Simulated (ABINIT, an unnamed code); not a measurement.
**A GW run on Sr2TaGaO6 (I4/m) in ABINIT, with inputs changed**

What do changed inputs do to GW on Sr2TaGaO6 (I4/m)?

Main program and level: ABINIT 10.8.3; LDA and many-body steps on it, plane waves.

### 1. The structure

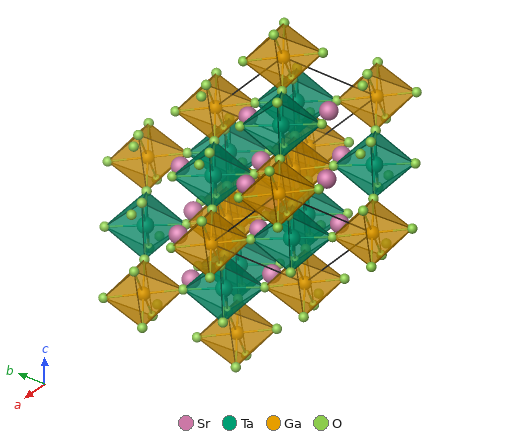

Start, viewed from a free direction; strontium pink, tantalum teal, gallium orange, oxygen green. 2×1×1 cells are drawn. This picture shows the conventional cell, with its axes. Some periodic images of atoms are drawn too.

The cell and positions come from the Crystallography Open Database and are kept as given unless a step says otherwise. Spin-orbit coupling is left out unless a step names it.

### 2. Screening, 2×2×2 mesh, 133 bands, screening to 114.3 eV

This step: ABINIT 10.8.3; RPA screening on LDA, plane waves, norm-conserving pseudopotentials.

The RPA dielectric matrix is built and inverted for each q.

run.abi reads:

```
acell 3*1.0 Angstrom
rprim 
  -2.787695000000 2.787695000000 3.947450000000
  2.787695000000 -2.787695000000 3.947450000000
  2.787695000000 2.787695000000 -3.947450000000
ntypat 4
znucl 38 73 31 8
natom 10
typat 1 1 2 3 4 4 4 4 4 4
xred 
  0.750000000000 0.250000000000 0.500000000000
  0.250000000000 0.750000000000 0.500000000000
  0.500000000000 0.500000000000 0.000000000000
  0.000000000000 0.000000000000 0.000000000000
  0.249900000000 0.249900000000 0.000000000000
  0.750100000000 0.750100000000 0.000000000000
  0.232700000000 0.267100000000 0.499800000000
  0.267100000000 0.767300000000 0.034400000000
  0.767300000000 0.732900000000 0.500200000000
  0.732900000000 0.232700000000 0.965600000000
pp_dirpath "pseudos"
pseudos "Sr.upf, Ta.upf, Ga.upf, O.upf"
ecut 62
ngkpt 2 2 2
nshiftk 1
shiftk 0 0 0
kptopt 1
chksymbreak 0
istwfk *1
occopt 1
irdwfk 1
optdriver 3
nband 133
ecuteps 4.2
inclvkb 2
awtr 1
symchi 1
indata_prefix "in"
outdata_prefix "out"
tmpdata_prefix "tmp"
```

Run with:

```bash
$ OMP_NUM_THREADS=1 mpirun -n 16 abinit run.abi > log
```

Log:

```text
.Version 10.8.3 of ABINIT. v10.8.2 released Aug 2026.

 Symmetries : space group I4/m (# 87); Bravais tI (body-center tetrag.)
[... echo of the input left out ...]
== DATASET  1 ==================================================================
-   mpi_nproc: 16, omp_nthreads: 1 (-1 if OMP is not activated)

--- !DatasetInfo
iteration_state: {dtset: 1, }
dimensions: {natom: 10, nkpt: 4, mband: 133, nsppol: 1, nspinor: 1, nspden: 1, mpw: 19339, }
cutoff_energies: {ecut:  62.0, pawecutdg:  -1.0, }
electrons: {nelect:   1.04000000E+02, charge:   0.00000000E+00, occopt:   1.00000000E+00, tsmear:   1.00000000E-02, }

 SCREENING: Calculation of the susceptibility and dielectric matrices

 Based on a program developped by R.W. Godby, V. Olevano, G. Onida, and L. Reining.
 Incorporated in ABINIT by V. Olevano, G.-M. Rignanese, and M. Torrent.
.Using double precision arithmetic ; gwpc =  8

[... cell and pseudopotentials left out ...]
--------------------------------------------------------------------------------

 ==== K-mesh for the wavefunctions ====
 Number of points in the irreducible wedge :     4
[... list of points left out ...]
 Together with  8 symmetry operations and time-reversal symmetry
 yields     8 points in the full Brillouin Zone.

 ==== Q-mesh for the screening function ====
 Number of points in the irreducible wedge :     4
[... list of points left out ...]
 Together with  8 symmetry operations and time-reversal symmetry
 yields     8 points in the full Brillouin Zone.

 setmesh: FFT mesh size selected  =    72x   72x   72
          total number of points  =       373248

 vcoul_init : cutoff-mode = AUXILIARY_FUNCTION
 q-points for optical limit:   1
     1)      0.000010    0.000020    0.000030

- screening: taking advantage of time-reversal symmetry
- Maximum band index for partially occupied states nbvw = 52
- Remaining bands to be divided among processors   nbcw = 81
- Number of bands treated by each node ~5

 Number of electrons calculated from density =  104.0000; Expected =  104.0000
 average of density, n =  0.125594
 r_s =    1.2387
 omega_plasma =   34.1854 [eV]

 calculating chi0 at frequencies [eV] :
  1    0.000000E+00    0.000000E+00
  2    0.000000E+00    3.418538E+01

--------------------------------------------------------------------------------
  q-point number  1        q = ( 0.000000, 0.000000, 0.000000) [r.l.u.]
--------------------------------------------------------------------------------
[... chi0 elements left out ...]
 For q-point:  0.000010 0.000020 0.000030
  dielectric constant =   4.9879
  dielectric constant without local fields =   5.5096

  Average fulfillment of the sum rule on Im[epsilon] for q-point    1 :     35.55  [%]
[... wings left out ...]
  q-point number  2        q = ( 0.500000, 0.000000, 0.000000) [r.l.u.]
--------------------------------------------------------------------------------
[... chi0 elements left out ...]
  Average fulfillment of the sum rule on Im[epsilon] for q-point    2 :     41.41  [%]

 [... 2 further q-points ...]
```

It took 80 s on 16 MPI ranks of Arm Neoverse V2, shared host; peak memory 29 GiB; 21 min of CPU time.

Numbers from this step:

| Property | Result |
| --- | --- |
| ε∞ with local fields, on this mesh, along the program's q direction | 4.988 |
| the same without local fields | 5.510 |
| plasma frequency | 34.19 eV |
| plane waves in the screening matrix | 331 |

Local fields lower ε∞ by 9 %. On a Γ-centred mesh this coarse the value itself is usually too large, while a short band sum pulls it down.

### 3. Base

The self-energy is evaluated for the states that the input lists, and the levels follow from it, in one-shot runs by the linearised quasiparticle equation.

This step: G0W0 on LDA, plane waves, norm-conserving pseudopotentials.

run.abi, as its differences from that of step 2:

```diff
@@ -31,8 +31,15 @@
 irdwfk 1
-optdriver 3
+optdriver 4
 nband 133
+gwcalctyp 0
+ecutsigx 62
+symsigma 1
+nkptgw 1
+kptgw 
+  0.0000000000 0.0000000000 0.0000000000
+bdgw 
+  51 54
 ecuteps 4.2
-inclvkb 2
-awtr 1
-symchi 1
+irdscr 1
+ppmodel 1
 indata_prefix "in"
```

Log:

```text
.Version 10.8.3 of ABINIT. v10.8.2 released Aug 2026.

 Symmetries : space group I4/m (# 87); Bravais tI (body-center tetrag.)
[... echo of the input left out ...]
== DATASET  1 ==================================================================
-   mpi_nproc: 16, omp_nthreads: 1 (-1 if OMP is not activated)

--- !DatasetInfo
iteration_state: {dtset: 1, }
dimensions: {natom: 10, nkpt: 4, mband: 133, nsppol: 1, nspinor: 1, nspden: 1, mpw: 19339, }
cutoff_energies: {ecut:  62.0, pawecutdg:  -1.0, }
electrons: {nelect:   1.04000000E+02, charge:   0.00000000E+00, occopt:   1.00000000E+00, tsmear:   1.00000000E-02, }

 SIGMA: Calculation of the GW corrections

 Based on a program developped by R.W. Godby, V. Olevano, G. Onida, and L. Reining.
 Incorporated in ABINIT by V. Olevano, G.-M. Rignanese, and M. Torrent.
.Using double precision arithmetic ; gwpc =  8

[... cell and pseudopotentials left out ...]
--------------------------------------------------------------------------------

 ==== K-mesh for the wavefunctions ====
 Number of points in the irreducible wedge :     4
[... list of points left out ...]
 Together with  8 symmetry operations and time-reversal symmetry
 yields     8 points in the full Brillouin Zone.

 ==== Q-mesh for screening function ====
 Number of points in the irreducible wedge :     4
[... list of points left out ...]
 Together with  8 symmetry operations and time-reversal symmetry
 yields     8 points in the full Brillouin Zone.

 vcoul_init : cutoff-mode = AUXILIARY_FUNCTION
 q-points for optical limit:   1
     1)      0.000010    0.000020    0.000030
 setmesh: FFT mesh size selected  =   120x  120x  120
          total number of points  =      1728000

 Number of electrons calculated from density =  104.0000; Expected =  104.0000
 average of density, n =  0.125594
 r_s =    1.2387
 omega_plasma =   34.1854 [eV]

 === KS Band Gaps ===
  >>>> For spin  1
   Minimum direct gap =   3.9803 [eV], located at k-point      :   0.0000  0.0000  0.0000
   Fundamental gap    =   3.9803 [eV], Top of valence bands at :   0.0000  0.0000  0.0000
                                       Bottom of conduction at :   0.0000  0.0000  0.0000
 SIGMA fundamental parameters:
 PLASMON POLE MODEL  1
 number of plane-waves for SigmaX                19339
 number of plane-waves for SigmaC and W            331
 number of plane-waves for wavefunctions         19339
 number of bands                                   133
 number of independent spin polarizations            1
 number of spinorial components                      1
 number of k-points in IBZ                           4
 number of q-points in IBZ                           4
 number of symmetry operations                       8
 number of k-points in BZ                            8
 number of q-points in BZ                            8
 number of frequencies for dSigma/dE                 9
 frequency step for dSigma/dE [eV]                0.25
 number of omega for Sigma on real axis              0
 max omega for Sigma on real axis  [eV]           0.00
 zcut for avoiding poles [eV]                     0.10

 EPSILON^-1 parameters (SCR file):
 dimension of the eps^-1 matrix on file            331
 dimension of the eps^-1 matrix used               331
 number of plane-waves for wavefunctions         19339
 number of bands                                   133
 number of q-points in IBZ                           4
 number of frequencies                               2
 number of real frequencies                          1
 number of imag frequencies                          1

 matrix elements of self-energy operator (all in [eV])

 Perturbative Calculation

--- !SelfEnergy_ee
iteration_state: {dtset: 1, }
kpoint     : [   0.000,    0.000,    0.000, ]
spin       : 1
KS_gap     :    3.980
QP_gap     :    5.546
Delta_QP_KS:    1.565
data: !SigmaeeData |
     Band     E0 <VxcDFT>   SigX SigC(E0)      Z dSigC/dE  Sig(E)    E-E0       E
       51   6.480 -19.904 -24.670   4.945   0.794  -0.259 -19.762   0.143   6.622
       52   6.480 -19.904 -24.670   4.945   0.794  -0.259 -19.762   0.143   6.622
       53  10.460 -17.219 -12.351  -2.833   0.839  -0.192 -15.511   1.708  12.168
       54  10.460 -17.219 -12.351  -2.833   0.839  -0.192 -15.511   1.708  12.168

== END DATASET(S) ==============================================================
================================================================================

 -outvars: echo values of variables after computation  --------
           etotal      0.0000000000E+00
            nband         133
             nkpt           4
          spgroup          87
 [... the other variables as echoed above ...]

 Calculation completed.
```

It took 10 s on 16 MPI ranks; peak memory 11 GiB; 2.7 min of CPU time.

Numbers from this step:

```yaml
g0w0_gap_on_the_points_computed: 5.546 eV
starting_gap_on_the_mesh: 3.980 eV
k_of_the_valence_top: 0, 0, 0
k_of_the_conduction_bottom: 0, 0, 0
z_at_the_valence_top: 0.794
z_at_the_conduction_bottom: 0.839
least_direct_g0w0_gap_on_the_computed_points: 5.546 eV
```

The gap on the mesh goes from 3.98 eV to 5.55 eV, a correction of +1.57 eV.

### 4. A keyword of another program

run.abi, as its differences from that of step 3:

```diff
@@ -44,2 +44,3 @@
 ppmodel 1
+ecut_chi 100
 indata_prefix "in"
```

Log:

```text
.Version 10.8.3 of ABINIT. v10.8.2 released Aug 2026.

 Symmetries : space group I4/m (# 87); Bravais tI (body-center tetrag.)
================================================================================
 Values of the parameters that define the memory need of the present run
     intxc =       0    ionmov =       0      iscf =       7    lmnmax =       8
     lnmax =       8     mgfft =      80  mpssoang =       4    mqgrid =    3051
     natom =      10  nloc_mem =       1    nspden =       1   nspinor =       1
    nsppol =       1      nsym =       8    n1xccc =    2501    ntypat =       4
    occopt =       1   xclevel =       1
-    mband =         133        mffmem =           1         mkmem =           1
       mpw =       19339          nfft =      512000          nkpt =           4
================================================================================
  Rough estimation (10% accuracy) of disk space for files :
================================================================================

--------------------------------------------------------------------------------
------------- Echo of variables that govern the present computation ------------
--------------------------------------------------------------------------------
 -outvars: echo values of preprocessed input variables --------
            acell      1.8897261259E+00  1.8897261259E+00  1.8897261259E+00 Bohr

             bdgw          51      54
      chksymbreak           0
             ecut      6.20000000E+01 Hartree
          ecuteps      4.20000000E+00 Hartree
         ecutsigx      6.20000000E+01 Hartree
          ecutwfn      6.20000000E+01 Hartree
-          fftalg         312
           irdscr           1
           irdwfk           1

              ixc       -1012
[...]
npwwfn       19339
             nsym           8
           ntypat           4
              occ      2.000000  2.000000  2.000000  2.000000  2.000000  2.000000
                       2.000000  2.000000  2.000000  2.000000  2.000000  2.000000
                       2.000000  2.000000  2.000000  2.000000  2.000000  2.000000
                       2.000000  2.000000  2.000000  2.000000  2.000000  2.000000
[...]
2.000000  2.000000  2.000000  2.000000  0.000000  0.000000
   [... 12 further rows ...]
                       0.000000  0.000000  0.000000  0.000000  0.000000  0.000000
                       0.000000
        optdriver           4
            rprim     -2.7876950000E+00  2.7876950000E+00  3.9474500000E+00
[...]
spgroup          87

             xred      7.5000000000E-01  2.5000000000E-01  5.0000000000E-01
[...]
7.6730000000E-01  7.3290000000E-01  5.0020000000E-01
                       7.3290000000E-01  2.3270000000E-01  9.6560000000E-01
            znucl       38.00000   73.00000   31.00000    8.00000

================================================================================

 chkinp: Checking input parameters for consistency.

--- !ERROR
message: |
    Found token: `ECUT_CHI` in the input file.
    This name is not one of the registered input variable names (see
    Action: check your input file. Perhaps you mistyped the input variable,
    or specified "img", although this was not permitted for this input variable.

--- !ERROR
message: |
    Found token: `ECUT_CHI` in the input file.
    This name is not one of the registered input variable names (see
    Action: check your input file. Perhaps you mistyped the input variable,
    or specified "img", although this was not permitted for this input variable.

--- from the log ---
Found token: `ECUT_CHI` in the input file.
    This name is not one of the registered input variable names (see
    Action: check your input file. Perhaps you mistyped the input variable,
    or specified "img", although this was not permitted for this input variable.
```

The job ended after 0.83 s (16 MPI ranks; peak memory 0.05 GiB).

The run stopped with an error after 0.83 s.

The program's words: Found token: `ECUT_CHI` in the input file. This name is not one of the registered input variable names (see Action: check your input file. Perhaps you mistyped the input variable, or specified "img", although this was not permitted for this input variable.

The fault put into this input: a keyword of another program.

### 5. Side by side

Times are wall times on 16 MPI ranks of Arm Neoverse V2, shared host, good to a factor of about two. A run's time includes the screening step that it read.

```csv
run,mesh,bands,screening cutoff (eV),DFT gap (eV),gap on the mesh (eV),direct (eV),ε∞ used,time
base,2×2×2,133,114.3,3.980,5.546,5.546,4.99,90 s
```

### 6. Outcome

- base: 5.546 eV
- known limits: not at the basis limit; no spin-orbit coupling; coarse k mesh

Bands and cutoff are finite, so the gap is not at the basis limit. The miss can reach some tenths of an eV and take either sign; the mesh is an error of its own. In the G0W0 run levels were corrected at 1 k point alone, so a gap called «on the mesh» is the least over those, and an edge elsewhere would be missed. The 2×2×2 mesh is coarse for this cell, which bears on the long-range parts of exchange and screening. The many-body steps are scalar-relativistic: spin-orbit coupling is not in them.

[Paths, hosts, dates, memory and timing lines, banners, echoed tables and standing remarks are left out of the program output.]

[Logs are printed without paths, hosts, clocks, repeated set-up lines and the standing remarks that a program may print on its own settings, such as how far it seeks lower states.]

[Runs of the session that timed out or met a known fault of the program may be left out.]

[Hosts, paths, dates, database ids (printed as entryN), source tags and the programs' standing remarks are cut or masked in the printed files.]

[G0W0 gaps are taken among the corrected bands and points alone; a level outside them can change the order at an edge.]

[Where the unnamed code stands beside ABINIT at settings called matched, ABINIT's density can come from a denser mesh and the files from another edition; pairs whose starting gaps differed by over 0.03 eV were left out, so agreement reads better than it is.]
